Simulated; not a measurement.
## PtTe: single-point calculation

System: PtTe (R-3m, 4 atoms in the cell).
Method: DFT PBEsol, scalar-relativistic, plane waves, PAW, PAW set soft_1, no spin polarisation.

The structure derives from an entry of the Crystallography Open Database. Figures and captions count atoms from 1; the log counts them from 0 in places.

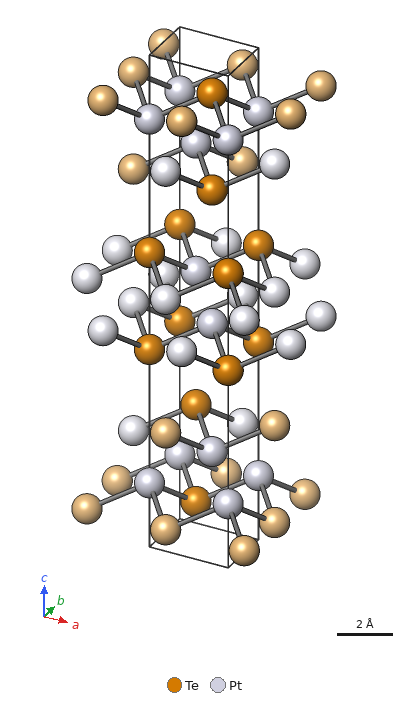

The structure as given in the input (ball-and-stick view of the cell 3 times as large as that of the calculation, set on its symmetry axes, seen slightly off an axis; neighbours outside the cell are drawn fainter). An atom can appear more than once, as a periodic image.

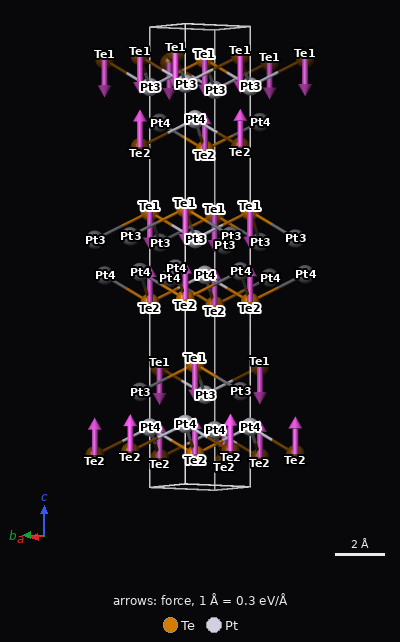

Forces on the atoms as pink arrows (ball-and-stick view of the cell 3 times as large as that of the calculation, set on its symmetry axes, seen at an oblique angle; neighbours outside the cell are drawn fainter; atoms are numbered from 1 in the order of the input); the smallest are left out. The largest act on Te1, Te2 (0.46 eV/Å). The geometry is not a stationary point of this energy.

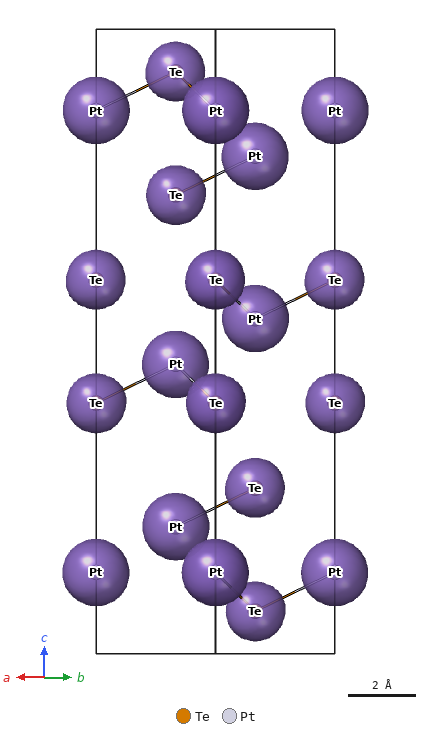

Isosurface of the valence electron density at 0.8 e/Å³ (purple), seen along [110]. Sticks mark near contacts. The outline is the cell set on symmetry axes. At this value the density breaks into separate islands; it holds about 75 % of the electrons treated as valence (semicore included). It is pinched off along the Te–Pt (2.67 Å) contacts. On the grid the lowest density along these lines, outside the cores, is 0.49 e/Å³ (Te–Pt, 2.67 Å). In a PAW calculation such maps are meaningful between the atoms, not at the nuclei.

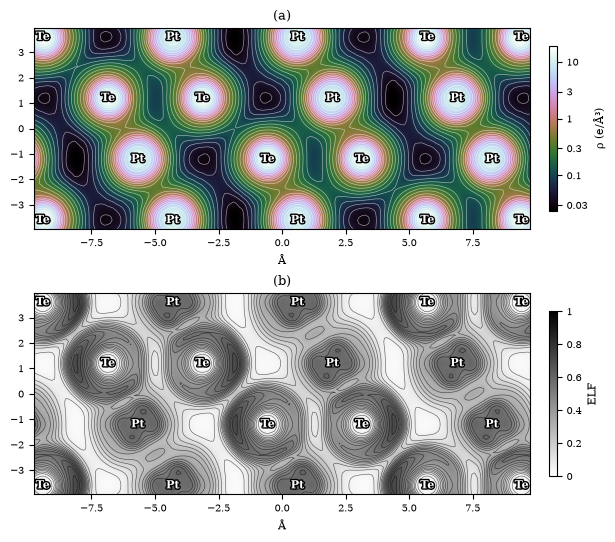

(a) valence electron density; (b) ELF on the (110) plane of the conventional cell. Te–Pt (2.67 Å): the density is about 0.49 e/Å³ at the midpoint; the ELF is about 0.50 at the midpoint. Away from the nuclei the density in this plane falls to 0.02 e/Å³ at its lowest. The strong features right at Pt lie inside the PAW spheres (semicore, d or f shells) and say nothing about bonding.

These pictures come from the run below.

**The input**
```yaml
crystal:
  lattice:
    - [2.0809, 1.2014081752, 6.2809]
    - [-2.0809, 1.2014081752, 6.2809]
    - [0.0, -2.4028163503, 6.2809]
  atoms:
    - { symbol: Te, position: [0.5984717212, 0.5984717212, 0.5984717212] }
    - { symbol: Te, position: [0.4015282788, 0.4015282788, 0.4015282788] }
    - { symbol: Pt, position: [0.869823868, 0.869823868, 0.869823868] }
    - { symbol: Pt, position: [0.130176132, 0.130176132, 0.130176132] }
basis:
  ecutwfc: 420
kpoints:
  mp_grid: { grid: [12, 12, 12] }
hamiltonian:
  xc: pbesol
  pseudopotentials: { kind: paw, paw: { folder: soft_1 } }
scf:
  occupations: { method: gaussian, width: 0.15 }
output:
  forces: true
  stress: true
  eigenvalues: true
  write_density: true
  write_potential: true
  elf: true
  volumetric_format: npy
```

Launched with:
```bash
dft run input.yaml --threads 2 --pin off --max-ram 4096MiB --backend cpu --events-out ev --progress --plain --runs-dir out
```

**The program's output**
```
Warning: [file] the record states the generating functional pbe (its physics header spells it `PBE`), which answers neither for hamiltonian.xc's functional nor for the pbesol family's — results may be inconsistent (PPs are generated against a specific XC)
Warning: [file] the record states the generating functional pbe (its physics header spells it `PBE`), which answers neither for hamiltonian.xc's functional nor for the pbesol family's — results may be inconsistent (PPs are generated against a specific XC)
basis.fft_grid_basis auto: the FFT boxes are laid along the combinations [[1, -1, 0], [0, 1, 0], [0, -1, 1]] of the cell's own vectors, 4.162, 6.725 and 4.162 Å long. The dense box has 30×45×30 points. Along the cell's own vectors, as sized, it would have 45×45×45, 2.25 times as many. Of the 12 symmetry operations that the crystal satisfies within crystal.symmetry.tolerance (time reversal apart; of a slab, those that keep its plane) the dense box along the cell's own vectors carries 12, and the one as laid loses 8 of those. basis.fft_grid_basis: typed keeps the cell's own vectors: state it where this run's energies or levels are differenced outside the engine with another run's, or held beside a run that keeps those vectors. Those combinations have planes normal to reciprocal vector 3, as the cell's own vectors have. Each planar average written beside output.write_density, output.write_potential has a row for each plane of the box: 30. The volumetric files lie along those combinations, not along the cell's own vectors: a cube or XSF file states them, and fields.json those of NumPy files.
Engine: dft, aarch64-unknown-linux-gnu
Pseudopotentials: kind: paw
Pseudopotential: Te, paw, valence charge 16, recommended cutoff 420 eV (normal), [file]
Pseudopotential: Pt, paw, valence charge 18, recommended cutoff 420 eV (normal), [file]
Functional definition: PBEsol
  exchange = pbesol_x
  correlation = pbesol_c
Crystal: 4 atoms, lattice volume = 94.214 Å³
Basis set: ecut = 420 eV, 1821 PW (Γ), FFT grids on a1−a2, a2, −a2+a3, exchange–correlation on 60×90×60 points (8 copies of the dense FFT grid, shifted against one another)
Bands: 41, of which v1, the nominal top of the filled ones, is band 34 counted from 1 (33 counted from 0)
Symmetry: 12 space group operations
Space group: R-3m (ITA 166), of the structure as read, at distance tolerance 4.6e-5 Å
k-points: 189 of 1728
Non-local potential: Te, projectors of the file, l = 0: 2, l = 1: 2, l = 2: 2, l = 3: 1
Non-local potential: Pt, projectors of the file, l = 0: 3, l = 1: 2, l = 2: 2, l = 3: 1
PAW form: soft (Blöchl's): semilocal exchange-correlation on the pseudo side does not see the compensation charge
PAW frozen core: Te, regenerated for the run's functional, and the local potential with it (the file was generated under x = pbe(κ = 0.804, μ = 0.2195149727645171), c = pbe(β = 0.06672455060314922))
PAW frozen core: Pt, regenerated for the run's functional, and the local potential with it (the file was generated under x = pbe(κ = 0.804, μ = 0.2195149727645171), c = pbe(β = 0.06672455060314922))
PAW one-centre angular grid: Te, 590 points (default); XC on 64 Gauss nodes
PAW one-centre angular grid: Pt, 590 points (default); XC on 64 Gauss nodes
Initial density: superposition of atomic densities (chi_scale 0.1, normalization cell, long waves kept (reshape's long-wave potential 0.04 eV rms))
Initial wavefunctions: pseudopotential atomic-orbital guess
Functional: x = pbesol(κ = 0.804, μ = 0.12345679012345678), c = pbesol(β = 0.046)
SCF iter   1: F=—  HF=-38576.512179 eV  |F-HF|=—  |Δ(HF+E_count)|=         —  Δρ=7.80e-2  dr2=7.80e0  ethr=3.10e-3  ⟨swp⟩=8.0  Hψ=32964  notcnv=0  defer=1
preconditioner: auto → Kerker (q_TF=auto, 2.584 Å⁻¹)  [metal: Δε(μ)=0.021 eV  Ē_g=8.106 eV  σ=0.150 eV  W_gap=0.08  n_scr=28 (ndim 8)  ℏωp=21.6 eV  f_vac=0.008  D(μ)=2.49/eV (n_scr^D=16)]
SCF iter   2: F=—  HF=-38575.375956 eV  |F-HF|=—  |Δ(HF+E_count)|=    1.14e0  Δρ=3.70e-2  dr2=1.81e0  ethr=3.10e-3  ⟨swp⟩=2.0  Hψ=12011  notcnv=0  defer=366
SCF iter   3: F=—  HF=-38575.076281 eV  |F-HF|=—  |Δ(HF+E_count)|=   3.00e-1  Δρ=5.12e-3  dr2=2.37e-2  ethr=2.67e-3  ⟨swp⟩=2.0  Hψ=10459  notcnv=0  defer=368
SCF iter   4: F=—  HF=-38575.076665 eV  |F-HF|=—  |Δ(HF+E_count)|=   3.83e-4  Δρ=6.84e-4  dr2=8.28e-4  ethr=3.48e-5  ⟨swp⟩=2.9  Hψ=15601  notcnv=0  defer=357
SCF iter   5: F=—  HF=-38575.076693 eV  |F-HF|=—  |Δ(HF+E_count)|=   2.82e-5  Δρ=2.59e-4  dr2=1.64e-4  ethr=1.22e-6  ⟨swp⟩=2.4  Hψ=12460  notcnv=0  defer=357
SCF iter   6: F=—  HF=-38575.076689 eV  |F-HF|=—  |Δ(HF+E_count)|=   4.02e-6  Δρ=1.11e-4  dr2=3.40e-5  ethr=2.41e-7  ⟨swp⟩=2.5  Hψ=12285  notcnv=0  defer=357
SCF iter   7: F=—  HF=-38575.076693 eV  |F-HF|=—  |Δ(HF+E_count)|=   4.55e-6  Δρ=4.49e-5  dr2=2.65e-6  ethr=5.00e-8  ⟨swp⟩=2.0  Hψ=10411  notcnv=0  defer=357
SCF iter   8: F=—  HF=-38575.076694 eV  |F-HF|=—  |Δ(HF+E_count)|=   5.52e-7  Δρ=1.17e-5  dr2=2.17e-7  ethr=3.90e-9  ⟨swp⟩=2.3  Hψ=11225  notcnv=0  defer=357
SCF iter   9: F=-38575.076694 eV  HF=-38575.076694 eV  |F-HF|=1.35e-8  |Δ(HF+E_count)|=   1.93e-8  Δρ=4.20e-6  dr2=3.26e-8  ethr=1.47e-10  ⟨swp⟩=15.9  Hψ=55759  notcnv=0
SCF 1 converged in 9 iterations: F = -38575.076694 eV  dr2 = 3.26e-8
  greatest PAW one-centre occupation: 1.000 electrons in one spin orbital (limit 2), on the Pt atom at site 3 (counted from 0), in its partial waves of l = 0
SCF converged after 9 iterations
Free energy (F): -38575.076694 eV
Harris-Foulkes:  -38575.076694 eV  (|F-HF|=1.35e-8)
Internal energy: -38575.054142 eV  (E = F + TS)
E sigma→0 (E₀):  -38575.065418 eV
Entropy (-TS):   -0.022552 eV (-5.638 meV/atom)
Fermi energy:    13.567563 eV
--- Per-component energies (eV) ---
  E_band       = -978.298254
  E_kinetic    = 1536.953137
  E_local      = -7554.335905  (includes V_loc(G=0)·N_el)
  E_nonlocal   = 548.366705
  E_hartree    = 3332.391398
  E_xc         = -704.509727
  E_vxc        = -744.835049  (∫ρ·V_xc dr)
  E_paw        = -27877.001632  (= ΣΔE_a)
  E_vpaw       = -1429.235997  (= ΣTr[D̂ρ^β])
  E_aug_tail   = 0.002389  (compensation charges beyond the density's cutoff)
  E_ewald      = -7858.244193
  E_core_change = 1.323685  (= ΣΔE_core)
  E_smearing   = -0.022552  (= −TS)
  E_closure    = -0.000000  (closes the sum)
  Σ components = -38575.076694   (vs F -38575.076694, Δ=0.00e0)
--- Forces (eV/Å), atoms counted from 1 ---
  atom   1  Te     0.00000000    -0.00000000    -0.46333004
  atom   2  Te     0.00000000     0.00000000     0.46333004
  atom   3  Pt     0.00000000    -0.00000000    -0.02977446
  atom   4  Pt     0.00000000     0.00000000     0.02977446
  max |Σ_I F_I| component: 5.55e-17 eV/Å
--- Stress (GPa, compression-positive) ---
      -10.127527       0.000000      -0.000000
        0.000000     -10.127527       0.000000
       -0.000000       0.000000      -2.249247
  P = ⅓ Tr σ = -7.5014 GPa (-75.014 kbar)
--- Band table (eV; the first three rows and the last of 189) ---
  k-point 0: bands = ["-84.7137", "-84.6968", "-38.9487", "-38.9487", "-38.8293", "-38.8293", "-38.7147", "-38.6479", "-23.6393", "-23.6393", "-23.6323", "-23.6323", "-23.6217", "-23.6213", "-23.6213", "-23.6204", "-23.6204", "-23.6191", "0.5334", "2.3916", "7.1764", "8.4806", "8.4806", "8.9808", "8.9808", "9.9487", "10.7349", "10.7349", "11.9352", "11.9352", "11.9922", "13.8256", "13.8256", "14.5084", "14.6691", "16.1213", "16.1213", "18.1526", "19.2480", "19.2480", "20.0299"]
  k-point 1: bands = ["-84.7134", "-84.6970", "-38.9496", "-38.9481", "-38.8329", "-38.8285", "-38.7117", "-38.6481", "-23.6392", "-23.6392", "-23.6324", "-23.6321", "-23.6220", "-23.6216", "-23.6215", "-23.6202", "-23.6201", "-23.6189", "0.5955", "2.4007", "7.2422", "8.4870", "8.5263", "8.8740", "9.0688", "9.9486", "10.5811", "10.6435", "11.9174", "11.9281", "12.0373", "13.2479", "13.8112", "14.6682", "15.1785", "15.6455", "15.9108", "18.3236", "18.9348", "19.4682", "19.8065"]
  k-point 2: bands = ["-84.7126", "-84.6978", "-38.9519", "-38.9464", "-38.8420", "-38.8263", "-38.7040", "-38.6488", "-23.6391", "-23.6390", "-23.6327", "-23.6318", "-23.6227", "-23.6218", "-23.6218", "-23.6196", "-23.6195", "-23.6184", "0.7732", "2.4290", "7.4000", "8.4124", "8.5254", "8.8318", "9.3079", "9.8489", "10.4227", "10.5018", "11.8224", "11.8618", "12.0415", "12.5422", "13.7676", "14.1102", "15.2175", "15.4274", "15.8995", "18.4038", "18.8608", "19.4986", "19.9985"]
  k-point 188: bands = ["-84.7137", "-84.6968", "-38.9487", "-38.9487", "-38.8293", "-38.8293", "-38.7146", "-38.6479", "-23.6397", "-23.6397", "-23.6322", "-23.6322", "-23.6243", "-23.6221", "-23.6221", "-23.6192", "-23.6192", "-23.6165", "1.1835", "1.3618", "8.5283", "8.5283", "8.8723", "8.8723", "8.8743", "9.2525", "10.7815", "10.7815", "11.9469", "11.9469", "12.0043", "12.4808", "14.5186", "14.5186", "15.0731", "15.0731", "16.4404", "17.4803", "18.3235", "19.7262", "19.7262"]
```

**Results in brief**

```csv
quantity,value
outcome,converged
space group (tolerance 0.01 Å),R-3m (166)
electrons treated,68
free energy,−38575.0767 eV
Fermi energy,13.568 eV
gap on the k-point mesh,none (metallic)
pressure,−7.50 GPa
largest force (length of the vector),0.463 eV/Å
hardware,"2 threads of Arm Neoverse N1, 98 GiB of memory available, shared host"
wall time,48 s (CPU time 94 s)
peak memory,0.7 GiB
```

**Notes**

Warnings of the run: the PAW datasets were made with another functional. Spin–orbit coupling is left out, which matters for Pt.
